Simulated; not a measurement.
**Ca15CoS16 (charge −1): geometry relaxation (part 1 of 3)**

The run: geometry relaxation of Ca15CoS16 (defect cell, 32 atoms in the cell, total charge −1). Method and program: DFT PBE, scalar-relativistic, plane waves, PAW, spin-polarised.

The structure derives from a Materials Project entry. It belongs to a series of runs on one base structure; here: Co on a Ca site (a), charge -1, atoms relaxed at the host's cell. Figures and captions count atoms from 1; the log counts them from 0 in places.

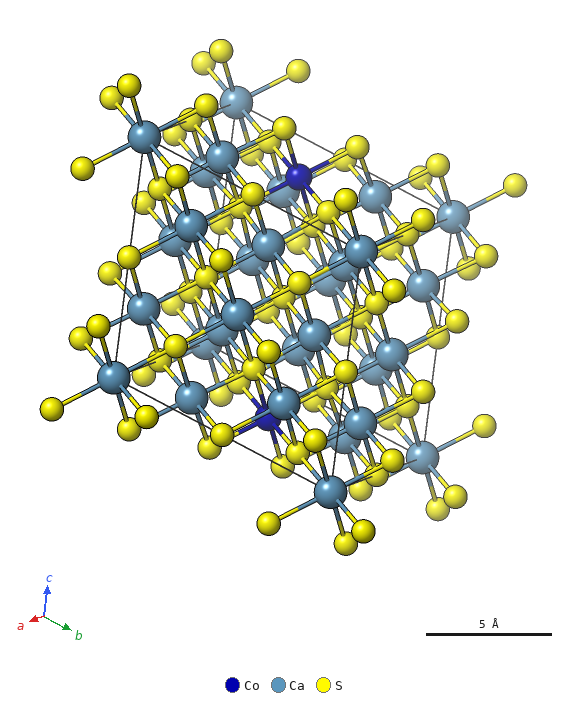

The input geometry (ball-and-stick view of the cell of the calculation, seen slightly off an axis; bonded neighbours outside the cell are drawn too).

Summary

- outcome: converged
- electrons treated: 264
- free energy: −46868.6997 eV
- Fermi energy: 8.071 eV
- gap on the k-point mesh: 0.84 eV
- net moment of the cell: 2.00 μB
- integrated absolute moment: 2.33 μB
- final volume: 745.38 Å³
- largest force (length of the vector) at the end: 0.006 eV/Å
- hardware: 4 threads of Arm Neoverse V1, 24 GiB of memory available, shared host
- wall time: 73 s (CPU time 4.6 min)
- peak memory: 2.3 GiB

Semilocal DFT without U tends to delocalise the d electrons of such compounds and to underestimate the gap.

Input file
```yaml
crystal:
  lattice:
    - [-5.7117999145, 5.7117999145, 5.7117999145]
    - [5.7117999145, -5.7117999145, 5.7117999145]
    - [5.7117999145, 5.7117999145, -5.7117999145]
  atoms:
    - { symbol: Co, position: [0.5, 0.5, 0.0], spin: 3.0 }
    - { symbol: Ca, position: [0.5, 0.7478677241, 0.7521322759] }
    - { symbol: Ca, position: [0.5, 0.0, 0.5] }
    - { symbol: Ca, position: [0.7478677241, 0.2521322759, 0.0] }
    - { symbol: Ca, position: [0.5, 0.2521322759, 0.2478677241] }
    - { symbol: Ca, position: [0.7478677241, 0.5, 0.7521322759] }
    - { symbol: Ca, position: [0.7478677241, 0.7478677241, 0.4957354482] }
    - { symbol: Ca, position: [0.0, 0.0, 0.0] }
    - { symbol: Ca, position: [0.7478677241, -0.0042645518, 0.2478677241] }
    - { symbol: Ca, position: [0.0042645518, 0.2521322759, 0.7521322759] }
    - { symbol: Ca, position: [0.0, 0.5, 0.5] }
    - { symbol: Ca, position: [0.2521322759, 0.7478677241, 0.0] }
    - { symbol: Ca, position: [-0.0042645518, 0.7478677241, 0.2478677241] }
    - { symbol: Ca, position: [0.2521322759, 0.0042645518, 0.7521322759] }
    - { symbol: Ca, position: [0.2521322759, 0.2521322759, 0.5042645518] }
    - { symbol: Ca, position: [0.2521322759, 0.5, 0.2478677241] }
    - { symbol: S, position: [0.5, 0.736659039, 0.236659039] }
    - { symbol: S, position: [0.5, 0.0, 0.0] }
    - { symbol: S, position: [0.5, 0.263340961, 0.763340961] }
    - { symbol: S, position: [0.736659039, 0.5, 0.236659039] }
    - { symbol: S, position: [0.5, 0.5, 0.5] }
    - { symbol: S, position: [0.736659039, 0.736659039, 0.0] }
    - { symbol: S, position: [0.75, 0.0, 0.75] }
    - { symbol: S, position: [0.0, 0.25, 0.25] }
    - { symbol: S, position: [0.75, 0.25, 0.5] }
    - { symbol: S, position: [0.0, 0.5, 0.0] }
    - { symbol: S, position: [0.0, 0.75, 0.75] }
    - { symbol: S, position: [0.25, 0.0, 0.25] }
    - { symbol: S, position: [0.0, 0.0, 0.5] }
    - { symbol: S, position: [0.263340961, 0.263340961, 0.0] }
    - { symbol: S, position: [0.263340961, 0.5, 0.763340961] }
    - { symbol: S, position: [0.25, 0.75, 0.5] }
  host:
    lattice:
      - [0.0, 2.8558999573, 2.8558999573]
      - [2.8558999573, 0.0, 2.8558999573]
      - [2.8558999573, 2.8558999573, 0.0]
    atoms:
      - { symbol: Ca, position: [0.0, 0.0, 0.0] }
      - { symbol: S, position: [0.5, 0.5, 0.5] }
total_charge: -1
basis:
  ecutwfc: 420
  xc_grid: 2
kpoints:
  mp_grid: { grid: [2, 2, 2], shift: [0.5, 0.5, 0.5] }
hamiltonian:
  xc: pbe
scf:
  occupations: { method: gaussian, width: 0.01 }
output:
  forces: true
  stress: false
  eigenvalues: true
  populations: true
  charged_corrections:
    defect_position: [0.5, 0.5, 0.0]
    epsilon: [[12.1717, 0.0, 0.0], [0.0, 12.1717, 0.0], [0.0, 0.0, 12.1717]]
  write_density: true
  write_potential: true
  elf: true
  volumetric_format: npy
magnetization:
  spin_polarized: true
relax:
  adjacent_minimum: "off"
  f_tol: 0.025
  max_steps: 45
```

Run as:
```bash
dft run input.yaml --threads 4 --pin off --max-ram 6144MiB --backend cpu --events-out ev --progress --plain --runs-dir out
```

The program's output
```
Engine: dft, aarch64-unknown-linux-gnu
Pseudopotentials: kind: paw
Pseudopotential: Co, paw, valence charge 17, recommended cutoff 420 eV (normal), Co.paw
Pseudopotential: Ca, paw, valence charge 10, recommended cutoff 420 eV (normal), Ca.paw
Pseudopotential: S, paw, valence charge 6, recommended cutoff 420 eV (normal), S.paw
Functional definition: PBE
  parameter kappa = 0.804
  parameter beta = 0.06672455060314922
  exchange = pbe_x(kappa = kappa, mu = beta*pi^2/3)
  correlation = pbe_c(beta = beta)
Crystal: 32 atoms, lattice volume = 745.382 Å³
Basis set: ecut = 420 eV, 14627 PW (Γ), exchange–correlation on 144×144×144 points (8 copies of the dense FFT grid, shifted against one another)
Bands: 166, of which v1, the nominal top of the filled ones, is band 132 counted from 1 (131 counted from 0)
Symmetry: 48 space group operations
Space group: Im-3m (ITA 229), of the structure as read, at distance tolerance 9.1e-5 Å
Magnetic group: BNS 229.140 (UNI 1642), of the structure as read, at distance tolerance 9.1e-5 Å
k-points: 2 of 8
Non-local potential: Co, projectors of the file, l = 0: 3, l = 1: 2, l = 2: 3, l = 3: 1
Non-local potential: Ca, projectors of the file, l = 0: 3, l = 1: 2, l = 2: 2
Non-local potential: S, projectors of the file, l = 0: 2, l = 1: 2, l = 2: 2
PAW form: soft (Blöchl's): semilocal exchange-correlation on the pseudo side does not see the compensation charge
PAW one-centre angular grid: Co, 590 points (default); XC on 64 Gauss nodes
PAW one-centre angular grid: Ca, 110 points (default); XC on 64 Gauss nodes
PAW one-centre angular grid: S, 110 points (default); XC on 64 Gauss nodes
Initial density: superposition of atomic densities (chi_scale 0.1, normalization cell, long waves kept (reshape's long-wave potential 0.15 eV rms))
Starting moments: Σ|m| = 3 μB on 1 of 32 sites
Initial wavefunctions: pseudopotential atomic-orbital guess
Functional: x = pbe(κ = 0.804, μ = 0.2195149727645171), c = pbe(β = 0.06672455060314922)
SCF iter   1: F=—  HF=-46874.482555 eV  |F-HF|=—  |Δ(HF+E_count)|=         —  Δρ=3.25e-2 (↑2.14e-2 ↓3.25e-2)  dr2=4.11e1  dr2_m=4.60e-1  M=3.500 μB ∫|m|=3.711 μB  β_m=0.30  ethr=3.10e-3  ⟨swp⟩=14.8  Hψ=4084  notcnv=0  defer=21
Mixer restart at iter 1: flushing history
preconditioner: auto → Kerker (q_TF=auto, 2.295 Å⁻¹)  [metal: Δε(μ)=0.005 eV  Ē_g=7.363 eV  σ=0.010 eV  W_gap=0.28  n_scr=140 (ndim 8)  ℏωp=15.9 eV  f_vac=0.000  D(μ)=79.44/eV (n_scr^D=1054)]
spin=Collinear: Kerker preconditioning applied to the charge; magnetization (m = ρ↑ − ρ↓) channel mixes plain (no charge-response kernel on spin).
SCF iter   2: F=—  HF=-46870.406262 eV  |F-HF|=—  |Δ(HF+E_count)|=    4.08e0  Δρ=1.39e-2 (↑1.38e-2 ↓1.39e-2)  dr2=1.48e1  dr2_m=7.55e-2  M=3.223 μB ∫|m|=3.309 μB  β_m=0.40  ethr=3.10e-3  ⟨swp⟩=3.2  Hψ=1342  notcnv=0  defer=108
preconditioner: auto → Resta (q_TF=auto, 2.295 Å⁻¹)  ε∞=5.3  [insulator: Δε(μ)=0.012 eV  Ē_g=7.675 eV  σ=0.010 eV  W_gap=0.61  n_scr=140 (ndim 8)  ℏωp=15.9 eV  f_vac=0.000  D(μ)=64.89/eV (n_scr^D=790)  ε∞_Penn≈5.3]
spin=Collinear: Resta preconditioning applied to the charge; magnetization (m = ρ↑ − ρ↓) channel mixes plain (no charge-response kernel on spin).
SCF iter   3: F=—  HF=-46867.629132 eV  |F-HF|=—  |Δ(HF+E_count)|=    2.78e0  Δρ=9.72e-3 (↑7.99e-3 ↓9.72e-3)  dr2=2.41e0  dr2_m=2.55e-1  M=2.301 μB ∫|m|=3.137 μB  β_m=0.51  ethr=3.10e-3  ⟨swp⟩=3.5  Hψ=1446  notcnv=0  defer=107
SCF iter   4: F=—  HF=-46867.740682 eV  |F-HF|=—  |Δ(HF+E_count)|=   1.12e-1  Δρ=1.63e-2 (↑3.29e-3 ↓1.63e-2)  dr2=1.66e0  dr2_m=5.31e-1  M=2.000 μB ∫|m|=2.640 μB  β_m=0.46  ethr=9.14e-4  ⟨swp⟩=3.8  Hψ=963  notcnv=0  defer=107
SCF iter   5: F=—  HF=-46868.504492 eV  |F-HF|=—  |Δ(HF+E_count)|=   7.64e-1  Δρ=4.13e-3 (↑4.13e-3 ↓2.88e-3)  dr2=1.43e-1  dr2_m=5.45e-2  M=2.000 μB ∫|m|=2.523 μB  β_m=0.63  ethr=6.29e-4  ⟨swp⟩=4.5  Hψ=1321  notcnv=0  defer=107
SCF iter   6: F=—  HF=-46868.537943 eV  |F-HF|=—  |Δ(HF+E_count)|=         —  Δρ=2.06e-3 (↑2.06e-3 ↓2.05e-3)  dr2=8.08e-2  dr2_m=4.22e-5  M=2.000 μB ∫|m|=2.404 μB  β_m=0.63  ethr=5.42e-5  ⟨swp⟩=4.8  Hψ=1278  notcnv=0  defer=107
Mixer restart at iter 6: flushing history
SCF iter   7: F=—  HF=-46868.560645 eV  |F-HF|=—  |Δ(HF+E_count)|=   2.27e-2  Δρ=2.00e-3 (↑1.59e-3 ↓2.00e-3)  dr2=6.41e-2  dr2_m=4.31e-4  M=2.000 μB ∫|m|=2.358 μB  β_m=0.51  ethr=3.06e-5  ⟨swp⟩=4.2  Hψ=1306  notcnv=0  defer=107
SCF iter   8: F=—  HF=-46868.548409 eV  |F-HF|=—  |Δ(HF+E_count)|=   1.22e-2  Δρ=8.65e-4 (↑6.67e-4 ↓8.65e-4)  dr2=1.28e-2  dr2_m=8.73e-5  M=2.000 μB ∫|m|=2.400 μB  β_m=0.58  ethr=2.43e-5  ⟨swp⟩=4.0  Hψ=1289  notcnv=0  defer=107
SCF iter   9: F=—  HF=-46868.550712 eV  |F-HF|=—  |Δ(HF+E_count)|=   2.30e-3  Δρ=1.68e-4 (↑1.52e-4 ↓1.68e-4)  dr2=8.73e-4  dr2_m=1.35e-6  M=2.000 μB ∫|m|=2.393 μB  β_m=0.69  ethr=4.86e-6  ⟨swp⟩=3.0  Hψ=1278  notcnv=0  defer=107
SCF iter  10: F=—  HF=-46868.551107 eV  |F-HF|=—  |Δ(HF+E_count)|=   3.95e-4  Δρ=1.20e-4 (↑7.86e-5 ↓1.20e-4)  dr2=2.76e-4  dr2_m=4.13e-6  M=2.000 μB ∫|m|=2.390 μB  β_m=0.84  ethr=3.31e-7  ⟨swp⟩=2.5  Hψ=1210  notcnv=0  defer=107
SCF iter  11: F=—  HF=-46868.551172 eV  |F-HF|=—  |Δ(HF+E_count)|=   6.44e-5  Δρ=2.78e-5 (↑2.78e-5 ↓2.13e-5)  dr2=2.13e-5  dr2_m=1.73e-7  M=2.000 μB ∫|m|=2.391 μB  β_m=0.73  ethr=1.04e-7  ⟨swp⟩=2.0  Hψ=879  notcnv=0  defer=107
SCF iter  12: F=-46868.551164 eV  HF=-46868.551176 eV  |F-HF|=1.18e-5  |Δ(HF+E_count)|=   4.19e-6  Δρ=3.54e-5 (↑6.67e-6 ↓3.54e-5)  dr2=1.52e-5  dr2_m=1.48e-6  M=2.000 μB ∫|m|=2.392 μB  ethr=5.92e-9  ⟨swp⟩=30.8  Hψ=6998  notcnv=0
SCF 1 converged in 12 iterations: F = -46868.551164 eV  dr2 = 1.52e-5
  greatest PAW one-centre occupation: 1.004 electrons in one spin orbital (limit 2), on the Co atom at site 0 (counted from 0), in its partial waves of l = 1
relax step   1: F+E_penalty+E_count = -46868.55116413 eV  Δ(F+E_penalty+E_count) = +0.000e0 eV  max|allowed force component| = 4.347e-1 eV/Å  Δτ_max = 0.0000 Å  (12 SCF iters, dr2 threshold 1.56e-5 eV, accepted)
Initial density: handed on by an earlier stage of this run
Starting moments: Σ|m| = 3 μB on 1 of 32 sites; this step starts from the density that it was given
Initial wavefunctions: those handed on with the density
iter 1 solved again at ethr=5.07e-5 eV; its pass at ethr=3.10e-3 eV (dr2=1.34e-1 eV) is discarded
SCF iter   1: F=—  HF=-46868.632901 eV  |F-HF|=—  |Δ(HF+E_count)|=         —  Δρ=2.23e-3 (↑1.87e-3 ↓2.23e-3)  dr2=1.26e-1  dr2_m=1.27e-3  M=2.000 μB ∫|m|=2.327 μB  β_m=0.65  ethr=5.07e-5  ⟨swp⟩=2.2  Hψ=2546  notcnv=0  defer=101
preconditioner: auto → Resta (q_TF=auto, 2.295 Å⁻¹)  ε∞=4.8  [insulator: Δε(μ)=1.001 eV  Ē_g=8.184 eV  σ=0.010 eV  W_gap=1.00  n_scr=140 (ndim 8)  ℏωp=15.9 eV  f_vac=0.000  D(μ)=0.00/eV (n_scr^D=0)  ε∞_Penn≈4.8]
spin=Collinear: Resta preconditioning applied to the charge; magnetization (m = ρ↑ − ρ↓) channel mixes plain (no charge-response kernel on spin).
SCF iter   2: F=—  HF=-46868.609590 eV  |F-HF|=—  |Δ(HF+E_count)|=   2.33e-2  Δρ=1.22e-3 (↑1.22e-3 ↓7.99e-4)  dr2=1.60e-2  dr2_m=9.57e-4  M=2.000 μB ∫|m|=2.317 μB  β_m=0.52  ethr=4.78e-5  ⟨swp⟩=3.0  Hψ=1262  notcnv=0  defer=101
SCF iter   3: F=—  HF=-46868.608163 eV  |F-HF|=—  |Δ(HF+E_count)|=   1.43e-3  Δρ=5.64e-4 (↑4.70e-4 ↓5.64e-4)  dr2=5.61e-3  dr2_m=5.32e-5  M=2.000 μB ∫|m|=2.313 μB  β_m=0.52  ethr=6.07e-6  ⟨swp⟩=3.0  Hψ=1350  notcnv=0  defer=101
SCF iter   4: F=—  HF=-46868.607516 eV  |F-HF|=—  |Δ(HF+E_count)|=   6.47e-4  Δρ=1.99e-4 (↑1.99e-4 ↓1.58e-4)  dr2=8.15e-4  dr2_m=1.93e-5  M=2.000 μB ∫|m|=2.310 μB  β_m=0.64  ethr=2.13e-6  ⟨swp⟩=2.5  Hψ=1231  notcnv=0  defer=101
SCF iter   5: F=—  HF=-46868.607559 eV  |F-HF|=—  |Δ(HF+E_count)|=   4.30e-5  Δρ=3.34e-5 (↑3.34e-5 ↓3.16e-5)  dr2=4.14e-5  dr2_m=2.54e-7  M=2.000 μB ∫|m|=2.307 μB  β_m=0.82  ethr=3.09e-7  ⟨swp⟩=2.0  Hψ=1197  notcnv=0  defer=101
SCF iter   6: F=—  HF=-46868.607566 eV  |F-HF|=—  |Δ(HF+E_count)|=   6.02e-6  Δρ=1.18e-5 (↑1.15e-5 ↓1.18e-5)  dr2=3.51e-6  dr2_m=4.66e-9  M=2.000 μB ∫|m|=2.306 μB  β_m=0.91  ethr=1.57e-8  ⟨swp⟩=2.0  Hψ=872  notcnv=0  defer=101
SCF iter   7: F=—  HF=-46868.607570 eV  |F-HF|=—  |Δ(HF+E_count)|=   4.68e-6  Δρ=3.58e-5 (↑1.07e-5 ↓3.58e-5)  dr2=1.73e-5  dr2_m=1.08e-6  M=2.000 μB ∫|m|=2.305 μB  β_m=0.95  ethr=1.33e-9  ⟨swp⟩=2.0  Hψ=1192  notcnv=0  defer=101
SCF iter   8: F=-46868.607568 eV  HF=-46868.607569 eV  |F-HF|=1.11e-6  |Δ(HF+E_count)|=   1.45e-6  Δρ=9.08e-6 (↑6.42e-6 ↓9.08e-6)  dr2=1.34e-6  dr2_m=1.38e-8  M=2.000 μB ∫|m|=2.306 μB  ethr=1.33e-9  ⟨swp⟩=21.8  Hψ=5800  notcnv=0
SCF 2 converged in 8 iterations: F = -46868.607568 eV  dr2 = 1.34e-6
relax step   2: F+E_penalty+E_count = -46868.60756763 eV  Δ(F+E_penalty+E_count) = -5.640e-2 eV  max|allowed force component| = 2.383e-1 eV/Å  Δτ_max = 0.1076 Å  (8 SCF iters, dr2 threshold 1.18e-5 eV, accepted)
SCF iter   1: F=—  HF=-46868.706616 eV  |F-HF|=—  |Δ(HF+E_count)|=         —  Δρ=1.07e-3 (↑1.02e-3 ↓1.07e-3)  dr2=4.00e-2  dr2_m=1.86e-4  M=2.000 μB ∫|m|=2.325 μB  β_m=0.65  ethr=8.77e-5  ⟨swp⟩=6.0  Hψ=1717  notcnv=0  defer=103
preconditioner: auto → Resta (q_TF=auto, 2.295 Å⁻¹)  ε∞=4.8  [insulator: Δε(μ)=0.828 eV  Ē_g=8.182 eV  σ=0.010 eV  W_gap=1.00  n_scr=140 (ndim 8)  ℏωp=15.9 eV  f_vac=0.000  D(μ)=0.00/eV (n_scr^D=0)  ε∞_Penn≈4.8]
spin=Collinear: Resta preconditioning applied to the charge; magnetization (m = ρ↑ − ρ↓) channel mixes plain (no charge-response kernel on spin).
SCF iter   2: F=—  HF=-46868.698105 eV  |F-HF|=—  |Δ(HF+E_count)|=   8.51e-3  Δρ=4.18e-4 (↑4.18e-4 ↓3.83e-4)  dr2=3.40e-3  dr2_m=6.06e-5  M=2.000 μB ∫|m|=2.327 μB  β_m=0.57  ethr=1.52e-5  ⟨swp⟩=3.0  Hψ=1250  notcnv=0  defer=103
SCF iter   3: F=—  HF=-46868.697840 eV  |F-HF|=—  |Δ(HF+E_count)|=   2.65e-4  Δρ=1.81e-4 (↑1.72e-4 ↓1.81e-4)  dr2=6.27e-4  dr2_m=1.04e-6  M=2.000 μB ∫|m|=2.328 μB  β_m=0.64  ethr=1.29e-6  ⟨swp⟩=2.2  Hψ=1218  notcnv=0  defer=103
SCF iter   4: F=—  HF=-46868.697906 eV  |F-HF|=—  |Δ(HF+E_count)|=   6.62e-5  Δρ=1.52e-4 (↑1.52e-4 ↓8.42e-5)  dr2=2.24e-4  dr2_m=9.47e-6  M=2.000 μB ∫|m|=2.330 μB  β_m=0.56  ethr=2.38e-7  ⟨swp⟩=2.2  Hψ=1209  notcnv=0  defer=103
SCF iter   5: F=—  HF=-46868.697851 eV  |F-HF|=—  |Δ(HF+E_count)|=   5.54e-5  Δρ=2.56e-5 (↑2.01e-5 ↓2.56e-5)  dr2=8.62e-6  dr2_m=3.75e-7  M=2.000 μB ∫|m|=2.331 μB  β_m=0.78  ethr=8.50e-8  ⟨swp⟩=2.0  Hψ=1199  notcnv=0  defer=103
SCF iter   6: F=—  HF=-46868.697862 eV  |F-HF|=—  |Δ(HF+E_count)|=   1.13e-5  Δρ=7.18e-6 (↑4.67e-6 ↓7.18e-6)  dr2=8.54e-7  dr2_m=1.42e-7  M=2.000 μB ∫|m|=2.331 μB  β_m=0.89  ethr=3.26e-9  ⟨swp⟩=2.0  Hψ=1112  notcnv=0  defer=103
SCF iter   7: F=-46868.697862 eV  HF=-46868.697862 eV  |F-HF|=1.48e-7  |Δ(HF+E_count)|=   6.00e-7  Δρ=3.50e-6 (↑3.21e-6 ↓3.50e-6)  dr2=2.17e-7  dr2_m=5.74e-10  M=2.000 μB ∫|m|=2.331 μB  ethr=3.23e-10  ⟨swp⟩=21.0  Hψ=5554  notcnv=0
SCF 3 converged in 7 iterations: F = -46868.697862 eV  dr2 = 2.17e-7
relax step   3: F+E_penalty+E_count = -46868.69786230 eV  Δ(F+E_penalty+E_count) = -9.029e-2 eV  max|allowed force component| = 3.739e-2 eV/Å  Δτ_max = 0.0380 Å  (7 SCF iters, dr2 threshold 3.55e-6 eV, accepted)
SCF iter   1: F=—  HF=-46868.699130 eV  |F-HF|=—  |Δ(HF+E_count)|=         —  Δρ=2.04e-4 (↑2.04e-4 ↓1.99e-4)  dr2=1.39e-3  dr2_m=7.45e-6  M=2.000 μB ∫|m|=2.329 μB  β_m=0.65  ethr=8.50e-6  ⟨swp⟩=4.2  Hψ=1231  notcnv=0  defer=103
preconditioner: auto → Resta (q_TF=auto, 2.295 Å⁻¹)  ε∞=4.8  [insulator: Δε(μ)=0.835 eV  Ē_g=8.181 eV  σ=0.010 eV  W_gap=1.00  n_scr=140 (ndim 8)  ℏωp=15.9 eV  f_vac=0.000  D(μ)=0.00/eV (n_scr^D=0)  ε∞_Penn≈4.8]
spin=Collinear: Resta preconditioning applied to the charge; magnetization (m = ρ↑ − ρ↓) channel mixes plain (no charge-response kernel on spin).
SCF iter   2: F=—  HF=-46868.699689 eV  |F-HF|=—  |Δ(HF+E_count)|=   5.59e-4  Δρ=1.30e-4 (↑1.30e-4 ↓1.00e-4)  dr2=2.50e-4  dr2_m=4.39e-6  M=2.000 μB ∫|m|=2.328 μB  β_m=0.50  ethr=5.27e-7  ⟨swp⟩=2.0  Hψ=1300  notcnv=0  defer=103
SCF iter   3: F=—  HF=-46868.699667 eV  |F-HF|=—  |Δ(HF+E_count)|=   2.18e-5  Δρ=6.04e-5 (↑6.04e-5 ↓5.68e-5)  dr2=8.82e-5  dr2_m=5.72e-7  M=2.000 μB ∫|m|=2.328 μB  β_m=0.51  ethr=9.47e-8  ⟨swp⟩=2.0  Hψ=1199  notcnv=0  defer=103
SCF iter   4: F=—  HF=-46868.699656 eV  |F-HF|=—  |Δ(HF+E_count)|=   1.13e-5  Δρ=1.76e-5 (↑1.76e-5 ↓1.66e-5)  dr2=6.20e-6  dr2_m=3.24e-8  M=2.000 μB ∫|m|=2.328 μB  β_m=0.64  ethr=3.34e-8  ⟨swp⟩=2.0  Hψ=1199  notcnv=0  defer=103
SCF iter   5: F=—  HF=-46868.699658 eV  |F-HF|=—  |Δ(HF+E_count)|=   2.36e-6  Δρ=6.49e-6 (↑4.10e-6 ↓6.49e-6)  dr2=6.99e-7  dr2_m=2.40e-8  M=2.000 μB ∫|m|=2.328 μB  β_m=0.82  ethr=2.35e-9  ⟨swp⟩=2.0  Hψ=1192  notcnv=0  defer=103
SCF iter   6: F=—  HF=-46868.699659 eV  |F-HF|=—  |Δ(HF+E_count)|=   3.78e-7  Δρ=2.32e-6 (↑2.32e-6 ↓8.89e-7)  dr2=3.25e-8  dr2_m=4.97e-9  M=2.000 μB ∫|m|=2.328 μB  β_m=0.91  ethr=2.65e-10  ⟨swp⟩=2.0  Hψ=1192  notcnv=0  defer=103
SCF iter   7: F=—  HF=-46868.699659 eV  |F-HF|=—  |Δ(HF+E_count)|=   1.90e-8  Δρ=2.75e-6 (↑1.44e-6 ↓2.75e-6)  dr2=1.05e-7  dr2_m=3.11e-9  M=2.000 μB ∫|m|=2.328 μB  β_m=0.95  ethr=1.23e-11  ⟨swp⟩=2.0  Hψ=1192  notcnv=0  defer=103
SCF iter   8: F=-46868.699659 eV  HF=-46868.699659 eV  |F-HF|=3.03e-9  |Δ(HF+E_count)|=   8.28e-9  Δρ=4.85e-7 (↑1.22e-7 ↓4.85e-7)  dr2=3.21e-9  dr2_m=2.41e-10  M=2.000 μB ∫|m|=2.328 μB  ethr=1.23e-11  ⟨swp⟩=16.2  Hψ=4319  notcnv=0
SCF 4 converged in 8 iterations: F = -46868.699659 eV  dr2 = 3.21e-9
relax step   4: F+E_penalty+E_count = -46868.69965869 eV  Δ(F+E_penalty+E_count) = -1.796e-3 eV  max|allowed force component| = 3.951e-3 eV/Å  Δτ_max = 0.0118 Å  (8 SCF iters, accepted)
```

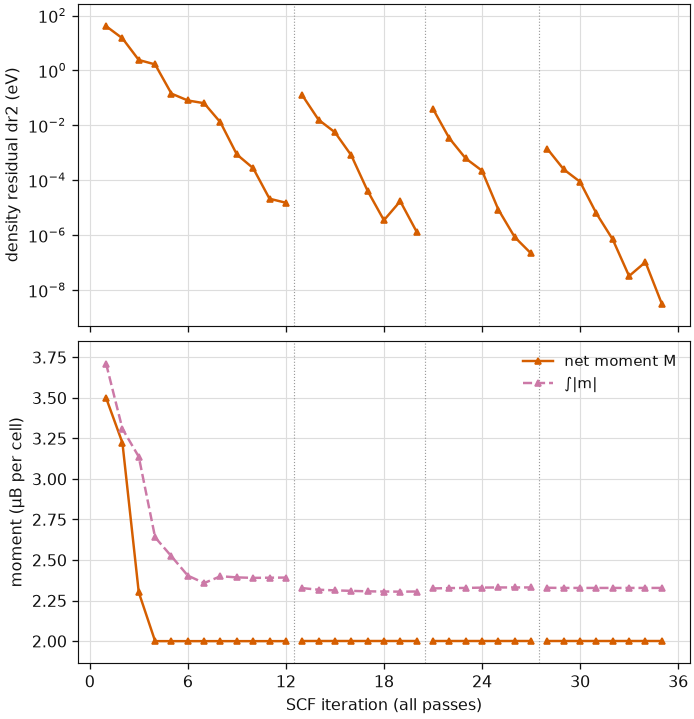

Convergence of the self-consistent field: density residual dr2 and magnetic moment against the SCF iteration. The dotted lines part the SCF passes of the relaxation: geometry steps, rejected trials and re-solves on a re-selected basis. The passes take 12, 8, 7 and 8 iterations. The net moment goes from 3.5 to 2.0 μB per cell.
